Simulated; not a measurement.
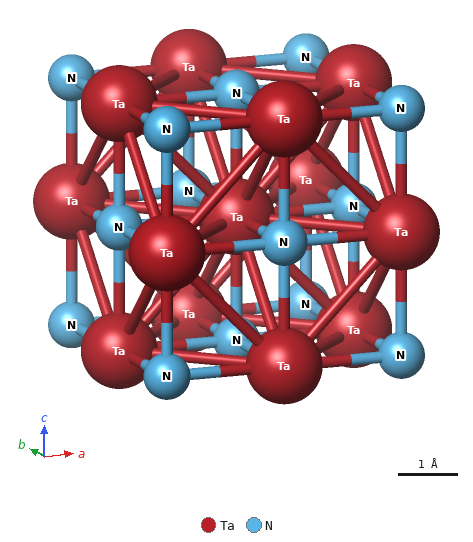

**Figure 1.** The input geometry (ball-and-stick view of the cell 4 times as large as that of the calculation, set on its symmetry axes, seen slightly off an axis). Near neighbours in the crystal (not all of them lie inside the picture): Ta has 6 N at 2.18 Å and 12 Ta at 3.08 Å; N has 6 Ta at 2.18 Å.

Single-point calculation of TaN (part 1 of 2)

TaN (2 atoms in the cell), computed with DFT PBE+U, scalar-relativistic, plane waves, PAW, Ueff = 2 eV on Ta atom 1 d, spin-polarised.

The structure derives from an entry of the Crystallography Open Database. It belongs to a series of runs on one base structure; here: from atoms, default search.

The input:
```yaml
crystal:
  lattice:
    - [0.0, 2.17900131, 2.17900131]
    - [2.17900131, 0.0, 2.17900131]
    - [2.17900131, 2.17900131, 0.0]
  atoms:
    - { symbol: Ta, position: [0.5, 0.5, 0.5], spin: 2.0 }
    - { symbol: "N", position: [0.0, 0.0, 0.0] }
basis:
  ecutwfc: 420
  ecutrho_ratio: 4
kpoints:
  mp_grid: { grid: [7, 7, 7] }
hamiltonian:
  xc: pbe
  hubbard: { sites: [{ site: 0, l: d, u_eff: 2.0 }] }
scf:
  occupations: { method: gaussian, width: 0.05 }
output:
  forces: true
  stress: true
  eigenvalues: true
  populations: true
  hubbard: { sites: [{ site: 0, l: d }] }
  write_density: true
  write_potential: true
  elf: true
  volumetric_format: npy
magnetization:
  spin_polarized: true
```

Launched with:
```bash
dft run input.yaml --threads 2 --pin off --max-ram 3072MiB --backend cpu --events-out ev --progress --plain --runs-dir out
```

What the program printed:
```
Ta: projections on atomic orbitals take those of the free atom [Kr 4d10 4f14] 5s2 5p6 5d3 6s2, of charge +0.00 (hamiltonian.pseudopotentials.projection_atoms); the dataset's partial waves leave at most 6.0e-5 of an orbital's norm unspanned inside its sphere
N: projections on atomic orbitals take those of the free atom [He] 2s2 2p3, of charge +0.00 (hamiltonian.pseudopotentials.projection_atoms); the dataset's partial waves leave at most 9.3e-9 of an orbital's norm unspanned inside its sphere
Engine: dft, aarch64-unknown-linux-gnu
Pseudopotentials: kind: paw
Pseudopotential: Ta, paw, valence charge 13, recommended cutoff 420 eV (normal), Ta.paw
Pseudopotential: N, paw, valence charge 5, recommended cutoff 420 eV (normal), N.paw
Functional definition: PBE
  parameter kappa = 0.804
  parameter beta = 0.06672455060314922
  exchange = pbe_x(kappa = kappa, mu = beta*pi^2/3)
  correlation = pbe_c(beta = beta)
Crystal: 2 atoms, lattice volume = 20.692 Å³
Basis set: ecut = 420 eV, 411 PW (Γ), exchange–correlation on 48×48×48 points (8 copies of the dense FFT grid, shifted against one another)
Bands: 14, of which v1, the nominal top of the filled ones, is band 9 counted from 1 (8 counted from 0)
Symmetry: 48 space group operations
Space group: Fm-3m (ITA 225), of the structure as read, at distance tolerance 2.7e-5 Å
Magnetic group: BNS 225.116 (UNI 1618), of the structure as read, at distance tolerance 2.7e-5 Å
k-points: 20 of 343
Non-local potential: Ta, projectors of the file, l = 0: 3, l = 1: 2, l = 2: 2, l = 3: 1
Non-local potential: N, projectors of the file, l = 0: 2, l = 1: 2, l = 2: 1
PAW form: soft (Blöchl's): semilocal exchange-correlation on the pseudo side does not see the compensation charge
PAW one-centre angular grid: Ta, 590 points (default); XC on 64 Gauss nodes
PAW one-centre angular grid: N, 110 points (default); XC on 64 Gauss nodes
Initial density: superposition of atomic densities (chi_scale 0.1, normalization cell, long waves kept (reshape's long-wave potential 0.00 eV rms))
Starting moments: Σ|m| = 2 μB on 1 of 2 sites
Initial wavefunctions: pseudopotential atomic-orbital guess
Functional: x = pbe(κ = 0.804, μ = 0.2195149727645171), c = pbe(β = 0.06672455060314922)
SCF iter   1: F=—  HF=-10314.970419 eV  |F-HF|=—  |Δ(HF+E_count)|=         —  Δρ=8.35e-2 (↑8.35e-2 ↓8.09e-2)  dr2=9.55e-1  dr2_m=1.09e0  M=0.415 μB ∫|m|=0.555 μB  β_m=0.30  ethr=3.10e-3  ⟨swp⟩=6.0  Hψ=2799  notcnv=0
preconditioner: auto → none  [insulator: Δε(μ)=0.191 eV  Ē_g=12.742 eV  σ=0.050 eV  W_gap=0.52  n_scr=8 (ndim 8)  ℏωp=25.8 eV  f_vac=0.000  D(μ)=2.64/eV (n_scr^D=50)  ε∞_Penn≈5.1]
SCF iter   2: F=—  HF=-10315.101983 eV  |F-HF|=—  |Δ(HF+E_count)|=   1.32e-1  Δρ=6.01e-2 (↑5.46e-2 ↓6.01e-2)  dr2=6.17e-2  dr2_m=5.81e-1  M=0.320 μB ∫|m|=0.465 μB  β_m=0.30  ethr=3.10e-3  ⟨swp⟩=2.1  Hψ=1094  notcnv=0  defer=35
SCF iter   3: F=—  HF=-10315.315575 eV  |F-HF|=—  |Δ(HF+E_count)|=   2.14e-1  Δρ=4.41e-2 (↑4.09e-2 ↓4.41e-2)  dr2=2.86e-2  dr2_m=3.22e-1  M=0.244 μB ∫|m|=0.371 μB  β_m=0.30  ethr=3.43e-4  ⟨swp⟩=1.7  Hψ=699  notcnv=0  defer=35
SCF iter   4: F=—  HF=-10315.443022 eV  |F-HF|=—  |Δ(HF+E_count)|=   1.27e-1  Δρ=2.99e-2 (↑2.92e-2 ↓2.99e-2)  dr2=5.24e-4  dr2_m=1.66e-1  M=0.229 μB ∫|m|=0.328 μB  β_m=0.30  ethr=1.59e-4  ⟨swp⟩=2.2  Hψ=764  notcnv=0  defer=35
SCF iter   5: F=—  HF=-10315.504040 eV  |F-HF|=—  |Δ(HF+E_count)|=   6.10e-2  Δρ=2.14e-2 (↑2.13e-2 ↓2.14e-2)  dr2=6.81e-5  dr2_m=8.65e-2  M=0.222 μB ∫|m|=0.296 μB  β_m=0.30  ethr=2.91e-6  ⟨swp⟩=2.3  Hψ=855  notcnv=0  defer=35
SCF iter   6: F=—  HF=-10315.536481 eV  |F-HF|=—  |Δ(HF+E_count)|=   3.24e-2  Δρ=1.56e-2 (↑1.56e-2 ↓1.54e-2)  dr2=8.86e-5  dr2_m=4.55e-2  M=0.216 μB ∫|m|=0.271 μB  β_m=0.30  ethr=3.78e-7  ⟨swp⟩=2.6  Hψ=1023  notcnv=0  defer=34
Mixer restart at iter 6: flushing history
spin-set hold released at iteration 6 (site moments contracting): the magnetisation degrees of freedom join the quasi-Newton model from the next iteration; the mixer history was flushed
SCF iter   7: F=—  HF=-10315.554242 eV  |F-HF|=—  |Δ(HF+E_count)|=   1.78e-2  Δρ=1.19e-2 (↑1.19e-2 ↓1.18e-2)  dr2=5.70e-6  dr2_m=2.66e-2  M=0.189 μB ∫|m|=0.234 μB  β_m=0.65  ethr=3.78e-7  ⟨swp⟩=3.1  Hψ=1015  notcnv=0  defer=34
SCF iter   8: F=—  HF=-10315.582438 eV  |F-HF|=—  |Δ(HF+E_count)|=   2.82e-2  Δρ=2.34e-3 (↑2.34e-3 ↓8.63e-4)  dr2=9.31e-4  dr2_m=3.94e-4  M=0.115 μB ∫|m|=0.115 μB  β_m=0.71  ethr=3.17e-8  ⟨swp⟩=4.8  Hψ=1541  notcnv=0  defer=34
SCF iter   9: F=—  HF=-10315.582908 eV  |F-HF|=—  |Δ(HF+E_count)|=   4.70e-4  Δρ=1.89e-3 (↑6.60e-4 ↓1.89e-3)  dr2=1.23e-3  dr2_m=1.15e-4  M=0.118 μB ∫|m|=0.118 μB  β_m=0.60  ethr=3.17e-8  ⟨swp⟩=4.0  Hψ=1386  notcnv=0  defer=33
SCF iter  10: F=—  HF=-10315.582750 eV  |F-HF|=—  |Δ(HF+E_count)|=   1.58e-4  Δρ=6.84e-4 (↑6.84e-4 ↓4.59e-4)  dr2=2.36e-5  dr2_m=5.93e-5  M=0.103 μB ∫|m|=0.103 μB  β_m=0.62  ethr=3.17e-8  ⟨swp⟩=3.1  Hψ=1109  notcnv=0  defer=33
SCF iter  11: F=—  HF=-10315.582938 eV  |F-HF|=—  |Δ(HF+E_count)|=   1.88e-4  Δρ=4.80e-4 (↑4.80e-4 ↓4.25e-4)  dr2=2.02e-5  dr2_m=3.46e-5  M=0.085 μB ∫|m|=0.085 μB  β_m=0.67  ethr=3.17e-8  ⟨swp⟩=2.5  Hψ=959  notcnv=0  defer=33
SCF iter  12: F=—  HF=-10315.582867 eV  |F-HF|=—  |Δ(HF+E_count)|=   7.13e-5  Δρ=5.36e-4 (↑5.36e-4 ↓4.85e-4)  dr2=2.99e-5  dr2_m=4.32e-5  M=0.093 μB ∫|m|=0.093 μB  β_m=0.16  ethr=3.17e-8  ⟨swp⟩=2.1  Hψ=812  notcnv=0  defer=33
SCF iter  13: F=—  HF=-10315.583040 eV  |F-HF|=—  |Δ(HF+E_count)|=   1.74e-4  Δρ=4.33e-4 (↑4.33e-4 ↓4.03e-4)  dr2=2.14e-5  dr2_m=2.89e-5  M=0.072 μB ∫|m|=0.072 μB  β_m=0.46  ethr=3.17e-8  ⟨swp⟩=2.5  Hψ=924  notcnv=0  defer=33
SCF iter  14: F=—  HF=-10315.583025 eV  |F-HF|=—  |Δ(HF+E_count)|=   1.53e-5  Δρ=4.52e-4 (↑4.52e-4 ↓4.17e-4)  dr2=2.02e-5  dr2_m=3.15e-5  M=0.075 μB ∫|m|=0.075 μB  β_m=0.46  ethr=3.17e-8  ⟨swp⟩=2.2  Hψ=767  notcnv=0  defer=33
SCF iter  15: F=—  HF=-10315.583202 eV  |F-HF|=—  |Δ(HF+E_count)|=   1.77e-4  Δρ=2.96e-4 (↑2.96e-4 ↓2.73e-4)  dr2=6.26e-6  dr2_m=1.40e-5  M=0.048 μB ∫|m|=0.048 μB  β_m=0.32  ethr=3.17e-8  ⟨swp⟩=2.8  Hψ=993  notcnv=0  defer=33
SCF iter  16: F=—  HF=-10315.583294 eV  |F-HF|=—  |Δ(HF+E_count)|=   9.14e-5  Δρ=1.53e-4 (↑1.53e-4 ↓1.36e-4)  dr2=4.43e-6  dr2_m=2.91e-6  M=0.027 μB ∫|m|=0.027 μB  β_m=0.46  ethr=3.17e-8  ⟨swp⟩=2.2  Hψ=926  notcnv=0  defer=33
SCF iter  17: F=—  HF=-10315.583344 eV  |F-HF|=—  |Δ(HF+E_count)|=   5.01e-5  Δρ=3.45e-4 (↑2.00e-4 ↓3.45e-4)  dr2=6.63e-5  dr2_m=1.56e-6  M=-0.002 μB ∫|m|=0.002 μB  β_m=0.28  ethr=2.46e-8  ⟨swp⟩=3.3  Hψ=1112  notcnv=0  defer=33  recentre
SCF iter  18: F=—  HF=-10315.583342 eV  |F-HF|=—  |Δ(HF+E_count)|=   1.74e-6  Δρ=3.12e-4 (↑1.76e-4 ↓3.12e-4)  dr2=5.40e-5  dr2_m=1.28e-6  M=0.000 μB ∫|m|=0.001 μB  β_m=0.28  ethr=2.46e-8  ⟨swp⟩=1.3  Hψ=551  notcnv=0  defer=33
SCF iter  19: F=—  HF=-10315.583342 eV  |F-HF|=—  |Δ(HF+E_count)|=   9.66e-8  Δρ=3.36e-4 (↑1.88e-4 ↓3.36e-4)  dr2=6.00e-5  dr2_m=1.82e-6  M=-0.004 μB ∫|m|=0.004 μB  β_m=0.21  ethr=2.46e-8  ⟨swp⟩=1.9  Hψ=725  notcnv=0  defer=33
SCF iter  20: F=—  HF=-10315.583336 eV  |F-HF|=—  |Δ(HF+E_count)|=   5.95e-6  Δρ=2.46e-4 (↑1.09e-4 ↓2.46e-4)  dr2=2.53e-5  dr2_m=1.72e-6  M=-0.002 μB ∫|m|=0.002 μB  β_m=0.22  ethr=2.46e-8  ⟨swp⟩=2.2  Hψ=736  notcnv=0  defer=33
SCF iter  21: F=—  HF=-10315.583332 eV  |F-HF|=—  |Δ(HF+E_count)|=   3.82e-6  Δρ=1.17e-4 (↑3.82e-5 ↓1.17e-4)  dr2=2.73e-6  dr2_m=8.70e-7  M=0.004 μB ∫|m|=0.004 μB  β_m=0.61  ethr=2.46e-8  ⟨swp⟩=2.0  Hψ=795  notcnv=0  defer=33
SCF iter  22: F=—  HF=-10315.583334 eV  |F-HF|=—  |Δ(HF+E_count)|=   1.49e-6  Δρ=1.35e-4 (↑4.63e-5 ↓1.35e-4)  dr2=7.53e-6  dr2_m=4.18e-7  M=0.003 μB ∫|m|=0.004 μB  β_m=0.80  ethr=1.52e-8  ⟨swp⟩=1.7  Hψ=619  notcnv=0  defer=33
SCF iter  23: F=—  HF=-10315.583333 eV  |F-HF|=—  |Δ(HF+E_count)|=   5.58e-7  Δρ=4.82e-5 (↑1.81e-5 ↓4.82e-5)  dr2=9.94e-7  dr2_m=5.49e-8  M=0.002 μB ∫|m|=0.002 μB  β_m=0.90  ethr=1.52e-8  ⟨swp⟩=2.3  Hψ=756  notcnv=0  defer=33
iter 24 did not close the SCF: its close was put off for a magnetic moment that had not settled (scf_convergence_deferred on its scf_iter line)
SCF iter  24: F=-10315.583333 eV  HF=-10315.583333 eV  |F-HF|=1.86e-8  |Δ(HF+E_count)|=   8.81e-8  Δρ=7.04e-6 (↑4.34e-6 ↓7.04e-6)  dr2=2.40e-8  dr2_m=6.16e-10  M=0.000 μB ∫|m|=0.000 μB  β_m=0.77  ethr=5.56e-10  ⟨swp⟩=9.7  Hψ=3621  notcnv=0
iter 25 did not close the SCF: its close was put off for a magnetic moment that had not settled (scf_convergence_deferred on its scf_iter line)
SCF iter  25: F=-10315.583333 eV  HF=-10315.583333 eV  |F-HF|=3.69e-10  |Δ(HF+E_count)|=   2.76e-9  Δρ=1.08e-6 (↑1.08e-6 ↓9.19e-7)  dr2=1.73e-10  dr2_m=1.51e-10  M=0.000 μB ∫|m|=0.000 μB  β_m=0.89  ethr=1.33e-10  ⟨swp⟩=5.1  Hψ=2701  notcnv=0
SCF iter  26: F=-10315.583333 eV  HF=-10315.583333 eV  |F-HF|=2.55e-11  |Δ(HF+E_count)|=  8.35e-10  Δρ=2.46e-7 (↑2.29e-7 ↓2.46e-7)  dr2=1.23e-11  dr2_m=8.16e-12  M=0.000 μB ∫|m|=0.000 μB  ethr=1.00e-12  ⟨swp⟩=4.1  Hψ=2511  notcnv=0
SCF 1 converged in 26 iterations: F = -10315.583333 eV  dr2 = 1.23e-11
  greatest PAW one-centre occupation: 0.999 electrons in one spin orbital (limit 2), on the Ta atom at site 0 (counted from 0), in its partial waves of l = 0
Bands: 15, of which v1, the nominal top of the filled ones, is band 9 counted from 1 (8 counted from 0)
Symmetry: 1 space group operations
k-points: 172 of 343 (time reversal used)
Starting moments: Σ|m| = 3 μB on 1 of 2 sites
```

Time and hardware: the run behind this (2 atoms in its input) took 6.2 s (wall time) on 2 threads of Arm Neoverse V2, with a peak memory of 0.43 GiB. The host was shared with other jobs. The program was a development build.
